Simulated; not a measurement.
# Lattice dynamics of AlP (F-43m), part 3 of 3

Task: relax AlP (F-43m), then find its harmonic phonons.

DFT PBE, scalar-relativistic, plane waves, PAW; PAW set soft_1.

So far, highest frequency on the path or at a solved wavevector (cm⁻¹): step 7 (response at finite wavevector) 482. The relaxed cell has a = 5.507 Å (conventional setting).

The database entry behind the starting cell differs from later determinations by our own check (0.1 to 0.3 % short, probably kX units), so it need not match the best structure at ambient conditions.

## 8. Finite displacements in a supercell

Finite displacements in a 2×2×2 supercell give force constants from forces alone. They are exact at the wavevectors that the supercell holds, where they check the linear-response result.

Input file input.yaml:

```yaml
crystal:
  lattice:
    - [0.0, 2.75357855, 2.75357855]
    - [2.75357855, 0.0, 2.75357855]
    - [2.75357855, 2.75357855, 0.0]
  atoms:
    - { symbol: Al, position: [0.0, 0.0, 0.0] }
    - { symbol: P, position: [0.25, 0.25, 0.25] }
kpoints:
  mp_grid: { grid: [12, 12, 12] }
hamiltonian:
  xc: pbe
  pseudopotentials: { kind: paw, paw: { folder: soft_1 } }
scf:
  occupations: { method: fixed }
output:
  eigenvalues: true
phonons:
  method: fd
  supercell: [2, 2, 2]
  temperatures: { t_max: 1000, t_step: 50 }
  qpath:
    path:
      - [[0.0, 0.0, 0.0], [-0.5, -0.5, 0.0], [-0.375, -0.375, 0.25]]
      - [[-0.375, 0.0, 0.375], [0.0, 0.0, 0.0], [0.0, 0.0, 0.5], [-0.5, -0.25, 0.25], [-0.5, -0.5, 0.0]]
    npoints: 10
  non_analytic_term:
    high_frequency_dielectric_tensor: [[8.1193, 0.0, 0.0], [0.0, 8.1193, 0.0], [0.0, 0.0, 8.1193]]
    born_effective_charges:
      - { species: Al, tensor: [[2.2447, 0.0, 0.0], [0.0, 2.2447, 0.0], [0.0, 0.0, 2.2447]] }
      - { species: P, tensor: [[-2.2447, 0.0, 0.0], [0.0, -2.2447, 0.0], [0.0, 0.0, -2.2447]] }
    source: "zone-centre run at this cell"
```

On the command line:

```console
$ dft run input.yaml --threads 4 --pin off --max-ram 10240MiB --backend cpu --events-out ev --progress --plain --runs-dir out
```

Numbers of over 12 decimals in the logs are rounded to 6 here.

The log of the run:

```text
[...]
Crystal: 16 atoms, lattice volume = 334.051 Å³
Basis set: ecut = 420 eV, 6423 PW (Γ), exchange–correlation on 108×108×108 points (8 copies of the dense FFT grid, shifted against one another)
Bands: 48, of which v1, the nominal top of the filled ones, is band 32 counted from 1 (31 counted from 0)
Symmetry: 192 space group operations
k-points: 16 of 216 (time reversal used)
[...]
SCF iter   1: F=—  HF=-10355.566890 eV  |F-HF|=—  |Δ(HF+E_count)|=         —  Δρ=8.97e-8  dr2=1.55e-11  ethr=1.00e-12  ⟨swp⟩=3.0  Hψ=1923  notcnv=0
[...]
SCF iter   2: F=-10355.566890 eV  HF=-10355.566890 eV  |F-HF|=0.00e0  |Δ(HF+E_count)|=  9.09e-12  Δρ=5.09e-8  dr2=5.16e-12  ethr=1.00e-12  ⟨swp⟩=3.1  Hψ=1781  notcnv=0
SCF 1 converged in 2 iterations: F = -10355.566890 eV  dr2 = 5.16e-12
[...]
Symmetry: 4 space group operations
k-points: 46 of 216 (time reversal used)
[...]
SCF iter   7: F=-10355.566856 eV  HF=-10355.566856 eV  |F-HF|=3.64e-12  |Δ(HF+E_count)|=  2.36e-11  Δρ=1.67e-8  dr2=1.31e-12  ethr=1.00e-12  ⟨swp⟩=7.0  Hψ=9737  notcnv=0
SCF 2 converged in 7 iterations: F = -10355.566856 eV  dr2 = 1.31e-12
[...]
SCF iter   1: F=—  HF=-10355.566726 eV  |F-HF|=—  |Δ(HF+E_count)|=         —  Δρ=5.76e-5  dr2=1.71e-5  ethr=9.92e-9  ⟨swp⟩=3.2  Hψ=8916  notcnv=0  defer=399
eigensolver tolerance schedule calibrated: the retry pair's looser diagonalisation under-reported the residual by θ = 0.63 (0.11/decade); ethr = c·dr2/N_el runs at the constant in force after the calibration composes with the one it found (an armed cap, an earlier calibration), c = 7.6e-2
[...]
SCF iter   2: F=—  HF=-10355.566891 eV  |F-HF|=—  |Δ(HF+E_count)|=   1.64e-4  Δρ=2.99e-5  dr2=3.38e-6  ethr=9.92e-9  ⟨swp⟩=2.3  Hψ=2870  notcnv=0  defer=397
[...]
SCF iter   7: F=-10355.566855 eV  HF=-10355.566855 eV  |F-HF|=1.82e-12  |Δ(HF+E_count)|=    0.00e0  Δρ=1.30e-8  dr2=7.98e-13  ethr=1.00e-12  ⟨swp⟩=6.8  Hψ=9251  notcnv=0
SCF 3 converged in 7 iterations: F = -10355.566855 eV  dr2 = 7.98e-13
[...]
SCF converged after 2 iterations
Free energy (F): -10355.566890 eV
[...]
Internal energy: -10355.566890 eV  (E = F + TS)
E sigma→0 (E₀):  -10355.566890 eV
Fermi energy:    4.786908 eV
[...]
--- Band table (eV; the first three rows and the last of 16) ---
  k-point 0: bands = [... 28 lower, 4.0411, 4.7869, 4.7869, 4.7869, 6.4186, 6.4186, 6.4186, 7.2646, ... 12 higher]
  k-point 1: bands = [... 28 lower, 4.0788, 4.1579, 4.7187, 4.7187, 6.6680, 6.6680, 6.6680, 7.5696, ... 12 higher]
  k-point 2: bands = [... 28 lower, 4.1881, 4.1881, 4.5512, 4.5512, 7.0939, 7.0939, 7.0939, 7.7455, ... 12 higher]
  k-point 15: bands = [... 28 lower, 3.7409, 3.7409, 4.0153, 4.0153, 8.1214, 8.1214, 8.4500, 8.4500, ... 12 higher]
--- Phonons: 2 displaced members + reference (amplitude 0.0025 Å, Σ member SCF iterations 14) ---
  symmetry images taken by strict's conditions (phonons.symmetry_images: auto; settled by no image being taken that strict refuses)
  ASR residual: 1.826e-4 → 0.000e0 eV/Å²; symmetrization residual: 3.291e-5 eV/Å²
  largest component of a force at the reference: 8.2e-17 eV/Å
  ASR residual per site (eV/Å²): 1.83e-4 2.62e-5
  Γ frequencies (cm⁻¹): 0.00 0.00 0.00 426.46 426.46 426.46
[...]
```

Wall time 24 s (4 threads of Arm Neoverse V2, shared host); peak memory 1 GiB.

Numbers from this step:

```
atoms in the supercell               : 16
sum-rule residual before enforcement : 1.83e-4 eV/Å²
```

Interpolated from a 2×2×2 supercell, rough between the solved points, with the LO-TO term (at Γ the limit along the path; where Γ stands inside the path, tables give the limit on arrival). The phonon branches at the labelled points (cm⁻¹):

| point | branch 1 | branch 2 | branch 3 | branch 4 | branch 5 | branch 6 |
| --- | --- | --- | --- | --- | --- | --- |
| Γ | 0 | 0 | 0 | 426 | 426 | 482 |
| X | 145 | 145 | 346 | 397 | 397 | 403 |
| U | 136 | 209 | 324 | 363 | 402 | 421 |
| jump to K | 136 | 209 | 324 | 363 | 402 | 421 |
| Γ | 0 | 0 | 0 | 426 | 426 | 482 |
| L | 108 | 108 | 333 | 390 | 412 | 412 |
| W | 170 | 202 | 326 | 351 | 404 | 420 |
| X | 145 | 145 | 346 | 397 | 397 | 403 |

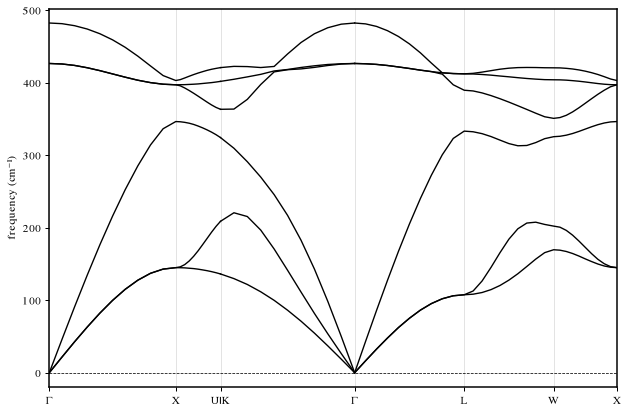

Phonon branches along the path.

The phonon density of states has structure finer than the step of the table below, so its rows give means over 50 cm⁻¹, whole bins alone (the curve runs from 2.5 to 482 cm⁻¹). Peaks (cm⁻¹: height): 142.5: 0.023, 312.5: 0.0221, 422.5: 0.101.

Tetrahedra on a 20×20×20 mesh, mean over bins of 5 cm-1. Interpolated from a 2×2×2 supercell, rough between the solved points. The phonon density of states by wavenumber; means over each step:

| wavenumber (cm⁻¹) | phonon density of states (1/cm⁻¹/cell) |
| --- | --- |
| 50 | 0.00231 |
| 100 | 0.0142 |
| 150 | 0.0170 |
| 200 | 0.00936 |
| 250 | 0.00398 |
| 300 | 0.0114 |
| 350 | 0.00572 |
| 400 | 0.0468 |
| 450 | 0.00886 |

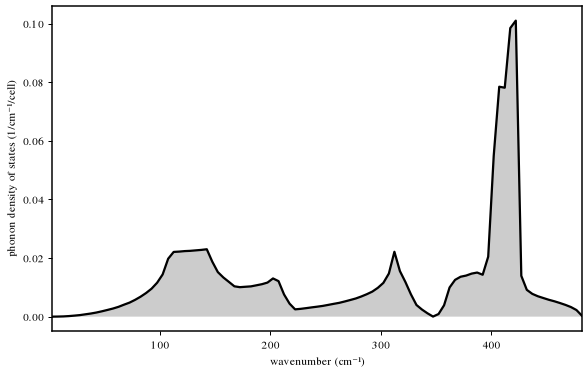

Phonon density of states, plotted against wavenumber.

At Γ the two methods differ by at most 0.0 cm⁻¹.

## 9. Summary of results

* space group after relaxation (within 0.01 Å): F-43m
* volume per atom: 20.9 Å³
* gap on the k-mesh: 1.63 eV
* highest optical mode at the zone centre (no LO-TO term): 426 cm⁻¹
* top of the zone-centre spectrum with the field: 482 cm⁻¹
* lowest optical zone-centre mode: 426 cm⁻¹
* mean high-frequency dielectric constant: 8.12
* mean static dielectric constant: 10.4
* largest Born charge (third of the trace): 2.24 e
* lowest mode on the q mesh (acoustic modes at Γ apart): 86.2 cm⁻¹
* highest frequency on the path or at a solved wavevector: 482 cm⁻¹
* zero-point energy per atom: 55.1 meV
* heat capacity at 300 K: 20.7 J/(mol atoms K)
* vibrational entropy at 300 K: 21.3 J/(mol atoms K)
* Debye temperature (second moment): 597 K
* imaginary modes on the 4×4×4 q mesh: none

**Reading.** The structure is a minimum as far as tested: no mode is imaginary at the 8 irreducible wavevectors of the 4×4×4 mesh, and the softest away from the acoustic zeros lies at 86 cm⁻¹. Without the field, the optical modes at Γ form one degenerate level at 426 cm⁻¹. With the macroscopic field of the longitudinal modes the top of the zone-centre spectrum lies at 482 cm⁻¹, against 426 cm⁻¹ without it. Lattice motion raises the mean dielectric constant from 8.119 to 10.38. The strongest infrared line is at 426 cm⁻¹. Finite displacements and linear response differ by 0.0 cm⁻¹ in the highest zone-centre mode. The program warns that the interpolation holds no quadrupole term, so branches close to Γ can be off in this crystal. These are harmonic frequencies at zero temperature: anharmonic shifts, linewidths and thermal expansion are left out.

[Logs are printed without paths, hosts, clocks, repeated set-up lines and the standing remarks that a program may print on its own settings, such as how far it seeks lower states.]

[Hosts, paths, dates, database ids (printed as entryN), source tags and the programs' standing remarks are cut or masked in the printed files.]
